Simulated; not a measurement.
## Run report: CH6AlN, single-point calculation

CH6AlN, computed with RKS B2PLYP (frozen core)/def2-TZVPP.

The geometry comes from this level: PBE0-D4/def2-TZVP.

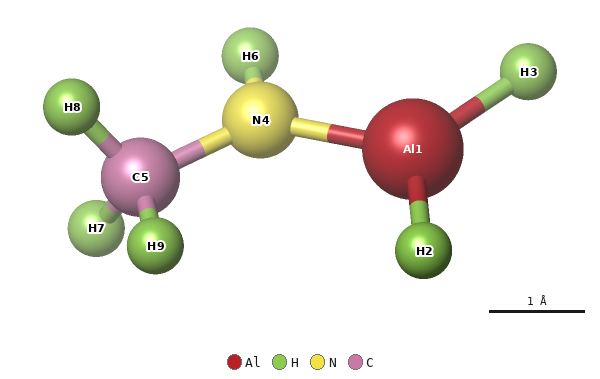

Figure 1. The structure as given in the input (ball-and-stick view, seen at a tilt; atoms are numbered from 1 in the order of the input). Sticks mark near contacts.

Results in brief:

```tsv
quantity	value
outcome	converged
total energy	−9217.9135 eV
mean-field energy	−9213.6585 eV
SCF solution under orbital rotations	stable
hardware	4 threads of Arm Neoverse V1, 23 GiB of memory available, shared host
wall time	2.1 s (CPU time 7.6 s)
peak memory	0.59 GiB
```

Input:
```yaml
crystal:
  periodic: [false, false, false]
  atoms:
    - {symbol: Al, position_ang: [-1.030887, -1.026662, -0.142760]}
    - {symbol: H, position_ang: [-0.173485, -2.045079, -1.001775]}
    - {symbol: H, position_ang: [-2.182895, -1.432790, 0.865490]}
    - {symbol: N, position_ang: [-0.674234, 0.695153, -0.323652]}
    - {symbol: C, position_ang: [0.316824, 1.326652, -1.167944]}
    - {symbol: H, position_ang: [-1.202013, 1.371043, 0.209273]}
    - {symbol: H, position_ang: [1.052899, 1.898916, -0.590845]}
    - {symbol: H, position_ang: [-0.132328, 2.007102, -1.901148]}
    - {symbol: H, position_ang: [0.865606, 0.565039, -1.727243]}
basis:
  gaussian: {orbitals: def2-TZVPP}
hamiltonian: {xc: {name: B2PLYP}}
```

Run as:
```bash
dft run in.yaml --threads 4 --pin off --events-out ev --progress --plain --max-ram 9574MiB
```

Log:
```
Functional definition: B2PLYP
  name "B2PLYP"
  cite "Grimme, J. Chem. Phys. 124, 034108 (2006) doi:10.1063/1.2148954"
  cite "Becke, Phys. Rev. A 38, 3098 (1988) doi:10.1103/PhysRevA.38.3098"
  cite "Lee, Yang & Parr, Phys. Rev. B 37, 785 (1988) doi:10.1103/PhysRevB.37.785"
  parameter a = 0.53
  parameter c = 0.27
  exchange = (1 - a)*b88_x + a*exact_x
  correlation = (1 - c)*lyp_c + c*(mp2_os + mp2_ss)
1086 factors; integrals over basis functions are off by at most 1.3e-3 eV
mean field evaluation 1: about -9208.0827 eV, gradient 5.2e1 eV
mean field evaluation 2: about -9208.0820 eV, gradient 5.2e1 eV
mean field evaluation 4: about -9213.5727 eV, gradient 6.4e0 eV
mean field evaluation 8: about -9213.6580 eV, gradient 3.4e-1 eV
mean field evaluation 16: about -9213.6583 eV, gradient 2.3e-5 eV
mean field -9213.65827517 eV, -338.5956963707 hartree, gradient 4.3e-6 eV, S^2 0.000000; 0 other end points of the search recorded, 0 dependent functions left out
7 core orbitals not correlated: weight in the atoms' cores, before any rotation towards them, 1.000 or more for the frozen orbitals, at most 0.000 for the correlated occupied ones
reference -9213.65845281 eV, -338.5957028987 hartree; 9, 9 occupied and 172, 172 virtual orbitals, 1086 factors
second order -15.75929172 eV of doubles, -0.00000000 eV of singles
Total energy: -9217.91346157 eV, -338.7520715866 hartree
```
